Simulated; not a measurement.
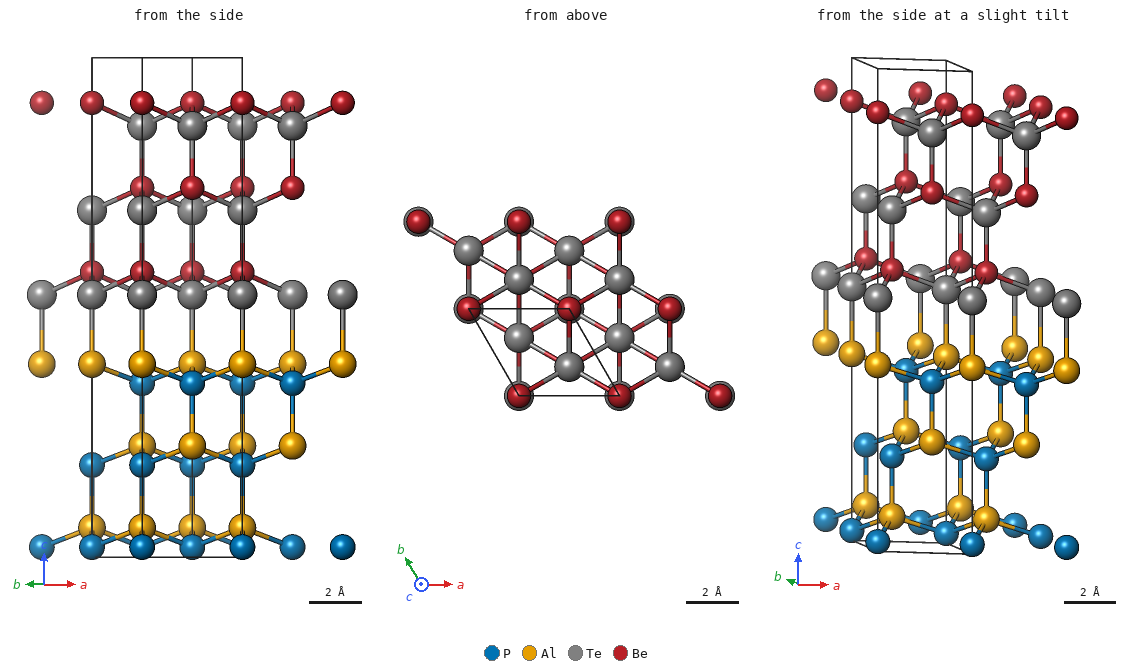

A ball-and-stick picture of a periodic stack of two materials, seen from the side, from above and from the side at a slight tilt; the box is the simulation cell in a reduced setting, and 2×2 cells are drawn in the plane (a layer on the cell's face shows at both ends).

Q: Identify both sides of the interface and their planes.

A: AlP (1 1 1) (F-43m, 6 atoms) and BeTe (1 1 1) (F-43m, 6 atoms).

Q: Give the in-plane cell and the period of the stack.

A: The in-plane vectors are 3.87 and 3.87 Å long, those of AlP, to which BeTe is strained; the stack repeats after 19.3 Å.

The atoms and the stacking vector were relaxed with DFT PBEsol, scalar-relativistic, plane waves, PAW, the in-plane cell held. The two parents, named as they started, are listed structures, not always the stable forms, and thin layers can change their stacking on relaxation.

Run time: the PBEsol cell relaxation behind this (12 atoms in its input) took 6.9 min (wall time) on one thread (processor not recorded). The program was a development build.
